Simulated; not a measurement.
# Charge state +2 of P_B in BP (F-43m)

Wanted: the geometry of P_B at charge +2 in BP (F-43m), and the states that it brings. We take a cell of 54 host atoms with 1 B taken out and 1 P put in.

Calculated with an electronic-structure code; plane-wave PAW DFT, r2SCAN; relaxation and single points of a defect supercell at fixed charge in a uniform background.

### Step 1. The starting structure

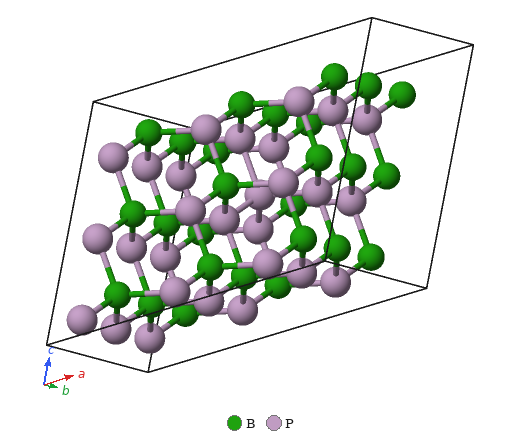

Start, viewed slightly off an axis; boron green, phosphorus pink.

The cell holds 54 atoms: 26 B and 28 P. Cell: a = 9.623 Å, b = 9.623 Å, c = 9.623 Å, α = 60.0°, β = 60.0°, γ = 60.0°. It derives from BP (space group F-43m). Nearest the centre at fractional (0.667, 0.333, 0.667): P47 at 0.00 Å, P22 at 1.96 Å, P40 at 1.96 Å, P24 at 1.96 Å, P28 at 1.96 Å, B41 at 3.21 Å, B35 at 3.21 Å, B29 at 3.21 Å. The cell carries charge +2.

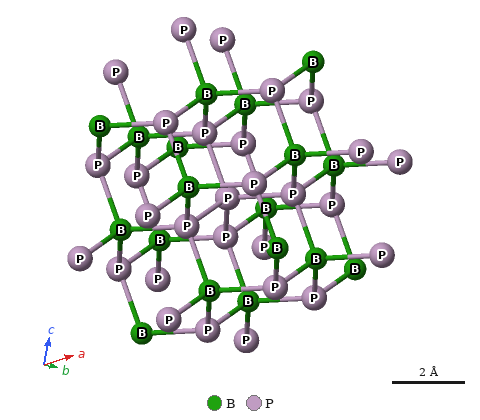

The atoms within 5 Å of the centre.

Coordinates:

```xyz
54
Lattice="0.0000 6.8046 6.8046 6.8046 0.0000 6.8046 6.8046 6.8046 0.0000" Properties=species:S:1:pos:R:3 pbc="T T T"
B     0.0000    0.0000    0.0000
P     3.4023    3.4023    3.4023
B     2.2682    2.2682    0.0000
P     5.6705    5.6705    3.4023
B     4.5364    4.5364    0.0000
P     7.9386    7.9386    3.4023
B     2.2682    0.0000    2.2682
P     5.6705    3.4023    5.6705
B     4.5364    2.2682    2.2682
P     7.9386    5.6705    5.6705
B     6.8046    4.5364    2.2682
P    10.2068    7.9386    5.6705
B     4.5364    0.0000    4.5364
P     7.9386    3.4023    7.9386
B     6.8046    2.2682    4.5364
P    10.2068    5.6705    7.9386
B     9.0727    4.5364    4.5364
P    12.4750    7.9386    7.9386
B     0.0000    2.2682    2.2682
P     3.4023    5.6705    5.6705
B     2.2682    4.5364    2.2682
P     5.6705    7.9386    5.6705
B     4.5364    6.8046    2.2682
P     7.9386   10.2068    5.6705
B     2.2682    2.2682    4.5364
P     5.6705    5.6705    7.9386
B     4.5364    4.5364    4.5364
P     7.9386    7.9386    7.9386
B     6.8046    6.8046    4.5364
P    10.2068   10.2068    7.9386
B     4.5364    2.2682    6.8046
P     7.9386    5.6705   10.2068
B     6.8046    4.5364    6.8046
P    10.2068    7.9386   10.2068
B     9.0727    6.8046    6.8046
P    12.4750   10.2068   10.2068
B     0.0000    4.5364    4.5364
P     3.4023    7.9386    7.9386
B     2.2682    6.8046    4.5364
P     5.6705   10.2068    7.9386
B     4.5364    9.0727    4.5364
P     7.9386   12.4750    7.9386
B     2.2682    4.5364    6.8046
P     5.6705    7.9386   10.2068
B     4.5364    6.8046    6.8046
P     7.9386   10.2068   10.2068
P     6.8046    9.0727    6.8046
P    10.2068   12.4750   10.2068
B     4.5364    4.5364    9.0727
P     7.9386    7.9386   12.4750
B     6.8046    6.8046    9.0727
P    10.2068   10.2068   12.4750
B     9.0727    9.0727    9.0727
P    12.4750   12.4750   12.4750
```

Known beforehand: the electronic dielectric constant, 9.31, and the static one, 9.42, computed on the host (DFPT, PBEsol, on the r2SCAN cell), and a cell off the functional's own equilibrium shifts the ionic part.

The cell's shortest repeat is 9.6 Å.

### Step 2. Relaxation, r2SCAN

Each atom starts 0.05 Å or so off its site in a random direction: a symmetric start keeps its symmetry, and would miss off-centre moves and Jahn–Teller distortions. Forces are taken on a 2×2×2 shifted mesh. The cell holds 2 electrons fewer than the neutral one, with a uniform background that keeps it neutral on the whole.

qp2.relax/input.yaml reads:

```yaml
crystal:
  lattice:
    - [0.0, 2.26818541, 2.26818541]
    - [2.26818541, 0.0, 2.26818541]
    - [2.26818541, 2.26818541, 0.0]
  atoms:
    - { symbol: B, position: [0.0, 0.0, 0.0] }
    - { symbol: P, position: [0.75, 0.75, 0.75] }
  supercell: [3, 3, 3]
  defects: [{ substitution: { at: 46, symbol: P } }]
total_charge: 2
basis:
  ecutwfc: 500
  xc_grid: 2
hamiltonian:
  xc: r2scan
  pseudopotentials: { kind: paw, paw: { folder: soft_1 } }
kpoints:
  mp_grid: { grid: [2, 2, 2], shift: [0.5, 0.5, 0.5] }
scf:
  occupations: { method: fixed }
  max_iter: 100
output:
  forces: true
  charged_corrections: { epsilon: 9.31, static_epsilon: 9.42 }
relax:
  f_tol: 0.02
  max_steps: 80
  random_displacement: { amplitude: 0.05, seed: 5104 }
checkpoint:
  write: "../qp2.relax.run"
  compress: false
  write_wavefunctions: true
  write_every: 100000
```

Started as:

```
> dft run input.yaml --threads 4 --pin off --max-ram 7536MiB --backend cpu --events-out ev --progress --plain --runs-dir out
```

Numbers of over 12 decimals in the logs are rounded to 6 here.

The log of the run:

```text
[... repeated set-up lines and file paths are left out, and long positions are rounded to six places ...]
Engine: dft, aarch64-unknown-linux-gnu
Pseudopotentials: kind: paw
Pseudopotential: B, paw, valence charge 3, recommended cutoff 500 eV (meta_gga), soft_1/B.paw
Pseudopotential: P, paw, valence charge 5, recommended cutoff 500 eV (meta_gga), soft_1/P.paw
Functional definition: r2SCAN
  parameter k0 = 0.174
  parameter k1 = 0.065
  parameter a1 = 4.9479
  exchange = r2scan_x(k0 = k0, k1 = k1, a1 = a1)
  correlation = r2scan_c
Crystal: 54 atoms, lattice volume = 630.129 Å³
Basis set: ecut = 500 eV, 16049 PW (Γ), exchange–correlation on 144×144×144 points (8 copies of the dense FFT grid, shifted against one another)
Bands: 162, of which v1, the nominal top of the filled ones, is band 108 counted from 1 (107 counted from 0)
Symmetry: 1 space group operations
k-points: 4 of 8 (time reversal used)
Non-local potential: B, projectors of the file, l = 0: 2, l = 1: 2, l = 2: 1
Non-local potential: P, projectors of the file, l = 0: 2, l = 1: 2, l = 2: 1
PAW form: soft (Blöchl's): semilocal exchange-correlation on the pseudo side does not see the compensation charge
PAW frozen core: B, regenerated for the run's functional (the file was generated under x = pbe(κ = 0.804, μ = 0.219515), c = pbe(β = 0.066725))
PAW frozen core: P, regenerated for the run's functional (the file was generated under x = pbe(κ = 0.804, μ = 0.219515), c = pbe(β = 0.066725))
PAW one-centre angular grid: B, 302 points (default); XC on 223 of its mesh's 2233 points in the sphere
PAW one-centre angular grid: P, 302 points (default); XC on 160 Gauss nodes
Initial density: superposition of atomic densities (chi_scale 0.1, normalization cell, long waves kept (reshape's long-wave potential 0.03 eV rms))
Initial wavefunctions: pseudopotential atomic-orbital guess
Functional: x = r2scan, c = r2scan; τ floored in thin density (d = 2e-4 eV/Å³)
SCF iter   1: F=—  HF=-25379.129698 eV  |F-HF|=—  |Δ(HF+E_count)|=         —  Δρ=8.77e-2  dr2=5.67e1  dr2_τ=5.58e0  ethr=3.10e-3  ⟨swp⟩=7.5  Hψ=2533  notcnv=0  defer=203
preconditioner: auto → Resta (q_TF=auto, 2.282 Å⁻¹)  ε∞=4.5  [insulator: Δε(μ)=2.117 eV  Ē_g=11.703 eV  n_scr=136 (ndim 8)  ℏωp=21.7 eV  f_vac=0.000  ε∞_Penn≈4.5]
SCF iter   2: F=—  HF=-25368.294770 eV  |F-HF|=—  |Δ(HF+E_count)|=    1.08e1  Δρ=4.38e-2  dr2=1.20e1  dr2_τ=2.68e-1  ethr=3.10e-3  ⟨swp⟩=4.8  Hψ=1163  notcnv=0  defer=205
SCF iter   3: F=—  HF=-25367.138818 eV  |F-HF|=—  |Δ(HF+E_count)|=    1.16e0  Δρ=8.92e-3  dr2=5.36e-1  dr2_τ=1.60e-2  ethr=3.10e-3  ⟨swp⟩=3.2  Hψ=790  notcnv=0  defer=206
SCF iter   4: F=—  HF=-25367.178819 eV  |F-HF|=—  |Δ(HF+E_count)|=   4.00e-2  Δρ=1.46e-3  dr2=8.91e-3  dr2_τ=6.46e-4  ethr=2.48e-4  ⟨swp⟩=2.0  Hψ=984  notcnv=0  defer=206
SCF iter   5: F=—  HF=-25367.184013 eV  |F-HF|=—  |Δ(HF+E_count)|=   5.19e-3  Δρ=2.60e-4  dr2=6.18e-4  dr2_τ=3.65e-5  ethr=4.12e-6  ⟨swp⟩=3.0  Hψ=946  notcnv=0  defer=208
SCF iter   6: F=—  HF=-25367.184060 eV  |F-HF|=—  |Δ(HF+E_count)|=   4.67e-5  Δρ=5.48e-5  dr2=1.39e-5  dr2_τ=1.17e-6  ethr=2.86e-7  ⟨swp⟩=2.0  Hψ=774  notcnv=0  defer=208
SCF iter   7: F=-25367.184064 eV  HF=-25367.184065 eV  |F-HF|=5.84e-7  |Δ(HF+E_count)|=   4.91e-6  Δρ=1.25e-5  dr2=1.19e-6  dr2_τ=8.63e-8  ethr=4.63e-9  ⟨swp⟩=6.0  Hψ=2286  notcnv=0
SCF 1 converged in 7 iterations: F = -25367.184064 eV  dr2 = 1.19e-6
  greatest PAW one-centre occupation: 0.785 electrons in one spin orbital (limit 2), on the P atom at site 46 (counted from 0), in its partial waves of l = 0
relax step   1: F+E_penalty+E_count = -25367.18406423 eV  Δ(F+E_penalty+E_count) = +0.000e0 eV  max|allowed force component| = 4.616e0 eV/Å  Δτ_max = 0.0000 Å  (7 SCF iters, dr2 threshold 1.00e-5 eV, accepted)
[... the SCF cycles and remarks between the steps are left out from here to the last step ...]
relax step   2: F+E_penalty+E_count = -25370.39900993 eV  Δ(F+E_penalty+E_count) = -3.215e0 eV  max|allowed force component| = 8.889e-1 eV/Å  Δτ_max = 0.1973 Å  (5 SCF iters, dr2 threshold 1.00e-4 eV, accepted)
relax step   3: F+E_penalty+E_count = -25370.73225168 eV  Δ(F+E_penalty+E_count) = -3.332e-1 eV  max|allowed force component| = 2.870e-2 eV/Å  Δτ_max = 0.0451 Å  (5 SCF iters, dr2 threshold 4.94e-5 eV, accepted)
relax step   4: F+E_penalty+E_count = -25370.73225190 eV  Δ(F+E_penalty+E_count) = -2.191e-7 eV  max|allowed force component| = 2.877e-2 eV/Å  Δτ_max = 0.0000 Å  (3 SCF iters, accepted)
SCF iter   1: F=—  HF=-25370.732659 eV  |F-HF|=—  |Δ(HF+E_count)|=         —  Δρ=2.08e-4  dr2=2.08e-4  dr2_τ=1.01e-4  ethr=2.15e-6  ⟨swp⟩=5.0  Hψ=1297  notcnv=0  defer=208
SCF iter   2: F=—  HF=-25370.732714 eV  |F-HF|=—  |Δ(HF+E_count)|=   5.49e-5  Δρ=1.19e-4  dr2=5.82e-5  dr2_τ=4.84e-7  ethr=9.65e-8  ⟨swp⟩=2.0  Hψ=867  notcnv=0  defer=207
SCF iter   3: F=—  HF=-25370.732507 eV  |F-HF|=—  |Δ(HF+E_count)|=   2.08e-4  Δρ=1.32e-5  dr2=7.37e-7  dr2_τ=4.56e-8  ethr=2.69e-8  ⟨swp⟩=2.5  Hψ=801  notcnv=0  defer=207
SCF iter   4: F=-25370.732507 eV  HF=-25370.732507 eV  |F-HF|=1.89e-8  |Δ(HF+E_count)|=   2.83e-7  Δρ=3.11e-6  dr2=4.79e-8  dr2_τ=1.52e-9  ethr=4.63e-11  ⟨swp⟩=5.0  Hψ=2278  notcnv=0
SCF 5 converged in 4 iterations: F = -25370.732507 eV  dr2 = 4.79e-8
relax step   5: F+E_penalty+E_count = -25370.73250708 eV  Δ(F+E_penalty+E_count) = -2.552e-4 eV  max|allowed force component| = 1.077e-2 eV/Å  Δτ_max = 0.0032 Å  (4 SCF iters, accepted)
NSCF: frozen V_eff on 4 k-points
the band table was solved once a step of the walk had ended and its energy, with any forces and stress, was formed, with the checks that follow a solve (4023 applications of the Hamiltonian). They found nothing against the state; [...]
iter 1 solved again at ethr=2.22e-11 eV; its pass at ethr=3.10e-3 eV (dr2=4.79e-8 eV) is discarded
SCF iter   1: F=—  HF=-25370.732507 eV  |F-HF|=—  |Δ(HF+E_count)|=         —  Δρ=3.11e-6  dr2=4.79e-8  dr2_τ=1.52e-9  ethr=2.22e-11  ⟨swp⟩=1.0  Hψ=1812  notcnv=0
SCF iter   2: F=-25370.732507 eV  HF=-25370.732507 eV  |F-HF|=9.84e-9  |Δ(HF+E_count)|=   1.44e-8  Δρ=1.92e-6  dr2=1.80e-8  dr2_τ=2.79e-10  ethr=2.22e-11  ⟨swp⟩=3.0  Hψ=1420  notcnv=0
SCF 6 converged in 2 iterations: F = -25370.732507 eV  dr2 = 1.80e-8
NSCF: frozen V_eff on 4 k-points
the band table was solved once a step of the walk had ended and its energy, with any forces and stress, was formed, with the checks that follow a solve (2474 applications of the Hamiltonian). They found nothing against the state; [...]
SCF converged after 2 iterations
Free energy (F): -25370.732507 eV
Harris-Foulkes:  -25370.732507 eV  (|F-HF|=9.84e-9)
Internal energy: -25370.732507 eV  (E = F + TS)
E sigma→0 (E₀):  -25370.732507 eV
Fermi energy:    9.139084 eV
--- Per-component energies (eV) ---
  E_band       = 530.722835
  E_kinetic    = 3260.819821
  E_local      = -1629.789482  (includes V_loc(G=0)·N_el)
  E_nonlocal   = 1068.125779
  E_hartree    = 461.949498
  E_xc         = -2761.848649
  E_vxc        = -2945.515318  (∫ρ·V_xc dr)
  E_paw        = -17917.252761  (= ΣΔE_a)
  E_vpaw       = -280.101477  (= ΣTr[D̂ρ^β])
  E_aug_tail   = 0.000007  (compensation charges beyond the density's cutoff)
  E_vtau       = 133.284423  (kinetic-family band-sum trace: ∫τ·v_τ [+ j·A + Jᵃ·Aᵃ] dr)
  E_ewald      = -7849.713640
  E_core_change = -3.023081  (= ΣΔE_core)
  E_smearing   = -0.000000  (= −TS)
  E_closure    = 0.000000  (closes the sum)
  E_deformation_potential = 32.834041  (in the stress; not in F)
  Σ components = -25370.732507   (vs F -25370.732507, Δ=0.00e0)
--- Forces (eV/Å), atoms counted from 1 ---
  atom   1  B     -0.00311442    -0.00128646    -0.00165185
  atom   2  P      0.00349439     0.00253141     0.00276473
  [... 19 atoms left out ...]
  atom  22  P      0.00199617     0.00414952     0.00733759
  [... 1 atom left out ...]
  atom  24  P      0.01079127     0.01024654    -0.00812825
  atom  25  B     -0.00608842    -0.00290450     0.00403896
  [... 2 atoms left out ...]
  atom  28  P      0.00312853    -0.00143379     0.00714774
  atom  29  B     -0.00219299     0.00000445    -0.00115400
  [... 5 atoms left out ...]
  atom  35  B     -0.00482345    -0.00000492    -0.00421513
  [... 4 atoms left out ...]
  atom  40  P     -0.00150930     0.00015236     0.00418922
  atom  41  B     -0.00259505    -0.00167361    -0.00322758
  [... 3 atoms left out ...]
  atom  45  B     -0.00572790    -0.00489211    -0.00463133
  [... 1 atom left out ...]
  atom  47  P      0.00937963     0.00072980    -0.00649536
  [... 7 atoms left out ...]
  max |Σ_I F_I| component: 1.35e-3 eV/Å
--- Charged-cell corrections in eV (Makov–Payne, q = +2.000 e, ε = 9.420) ---
  F (periodic)     = -25370.732507  (uncorrected; the corrections below are reported, never added to it)
  E_corr1          = +1.029977  (monopole, q²α_M/2εL)
  F Makov-Payne    = -25369.702530  (F + E_corr1; no measured alignment; for a localised charge, not one spread in a band: unchecked)
  no potential alignment in this run, which stands beside a crystal: run the host's input off dft write-host-input, and read the two finished runs by dft place-levels (neither reads a slab, a wire or a sheet, whose cell leaves a vacuum)
--- Band table (eV) ---
  k-point 0: bands = ["-7.2542", "-6.1539", "-5.5520", "-5.2402", [... 154 left out ...] "15.3801", "15.7059", "15.8128", "15.8130"]
  k-point 1: bands = ["-7.1171", "-6.2535", "-5.9079", "-5.4975", [... 154 left out ...] "15.6647", "15.7641", "15.8425", "15.8868"]
  [... further k-points left out ...]
--- Relaxed structure (5 steps of the walk, 5 accepted, 0 SCFs on fresh bases) ---
  F+E_penalty+E_count = -25370.73250708 eV   max|allowed force component| = 1.077e-2 eV/Å
  atoms:
    - { symbol: B, position: [0.000595, -0.000528, 0.000252] }
    - { symbol: P, position: [0.250650, 0.249267, 0.250279] }
    [... 19 atoms left out ...]
    - { symbol: P, position: [0.575310, 0.241685, 0.575001] }
    [... 1 atom left out ...]
    - { symbol: P, position: [0.575717, 0.242071, 0.939928] }
    - { symbol: B, position: [0.329010, 0.334716, 0.001284] }
    [... 2 atoms left out ...]
    - { symbol: P, position: [0.575669, 0.606773, 0.575314] }
    - { symbol: B, position: [0.328742, 0.334766, 0.668094] }
    [... 5 atoms left out ...]
    - { symbol: B, position: [0.329013, 0.667956, 0.668047] }
    [... 4 atoms left out ...]
    - { symbol: P, position: [0.940493, 0.241999, 0.575310] }
    - { symbol: B, position: [0.668421, -0.004873, 0.668063] }
    [... 3 atoms left out ...]
    - { symbol: B, position: [0.668439, 0.334795, 0.328444] }
    [... 1 atom left out ...]
    - { symbol: P, position: [0.666734, 0.332985, 0.666139] }
    [... 7 atoms left out ...]
```

Wall time 3.6 min (4 threads of Arm Neoverse N1, shared host); peak memory 3 GiB; 14 min of CPU time.

The steps of the relaxation:

| step | energy less that of the first step (eV) | largest force component (eV/Å) |
| --- | --- | --- |
| 1 | 0.0000 | 4.6159 |
| 2 | -3.2149 | 0.8889 |
| 3 | -3.5482 | 0.0287 |
| 4 | -3.5482 | 0.0288 |
| 5 | -3.5484 | 0.0108 |

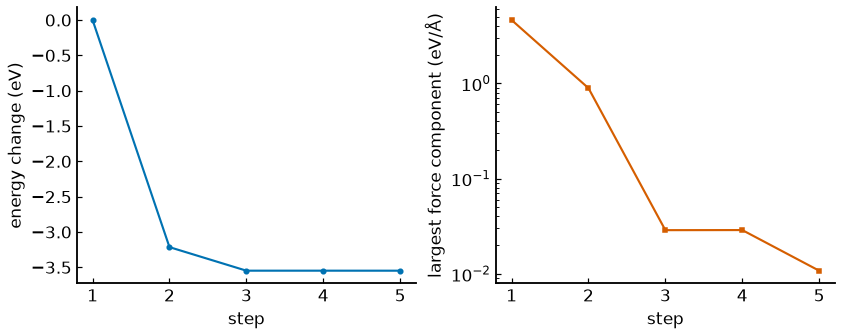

Energy and largest force along the relaxation.

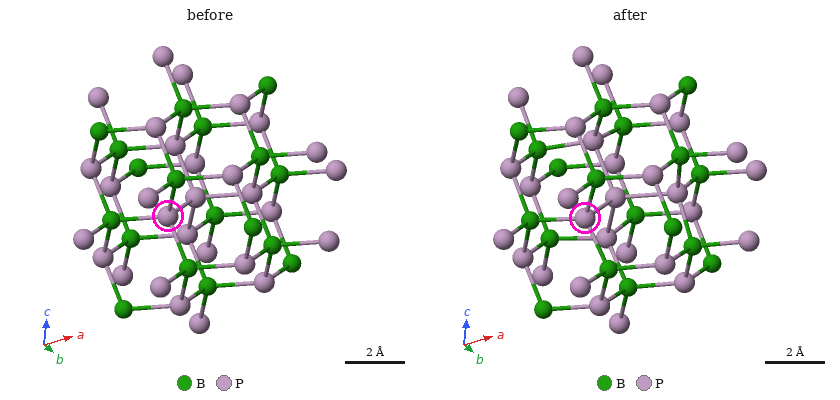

Before and after: the atoms that start within 5 Å of the centre. P22, which moves most, is ringed if it is among them.

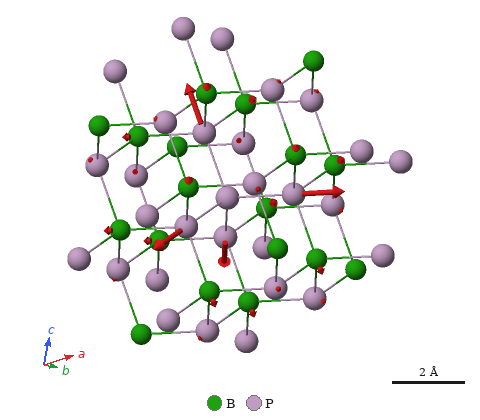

Displacements in the relaxation from the typed sites near the centre, exaggerated, the mean shift taken out; the longest in the cell stands for 0.19 Å.

The atoms that moved most (Å, from the sites as typed, ahead of the random displacement, the mean shift of all atoms taken out):

| atom | dx | dy | dz | length |
| --- | --- | --- | --- | --- |
| P22 | -0.111 | -0.111 | -0.111 | 0.192 |
| P40 | -0.107 | 0.108 | 0.108 | 0.186 |
| P28 | 0.107 | -0.106 | 0.107 | 0.185 |
| P24 | 0.107 | 0.107 | -0.106 | 0.184 |
| B29 | 0.022 | -0.021 | -0.021 | 0.037 |
| B11 | 0.023 | 0.021 | 0.021 | 0.037 |
| B53 | 0.021 | 0.023 | 0.021 | 0.037 |
| B43 | 0.021 | 0.020 | 0.023 | 0.037 |

The largest force component ends at 0.0108 eV/Å, within the tolerance of 0.02 eV/Å. The energy fell by 3.55 eV, counted from the randomly displaced start.

Neighbours of P47 at the end:

| atom | distance (Å) |
| --- | --- |
| P40 | 2.151 |
| P28 | 2.151 |
| P24 | 2.151 |
| P22 | 2.152 |
| B45 | 3.233 |
| B41 | 3.234 |
| B29 | 3.235 |
| B9 | 3.235 |
| B51 | 3.236 |
| B5 | 3.236 |
| B35 | 3.237 |
| B37 | 3.237 |
| B25 | 3.238 |
| B11 | 3.240 |
| B53 | 3.241 |
| B43 | 3.241 |

(Continued in part 2 of 2.)

[Logs are printed without paths, hosts, clocks, repeated set-up lines and the standing remarks that a program may print on its own settings, such as how far it seeks lower states.]

[Hosts, paths, dates, database ids (printed as entryN), source tags and the programs' standing remarks are cut or masked in the printed files.]

[A defect's name tells the site on which it was built; relaxed atoms can leave that site.]

[For some hosts the program warned that the k-mesh of the response run may be too coarse for force constants and the static dielectric constant; such warnings are not shown here.]
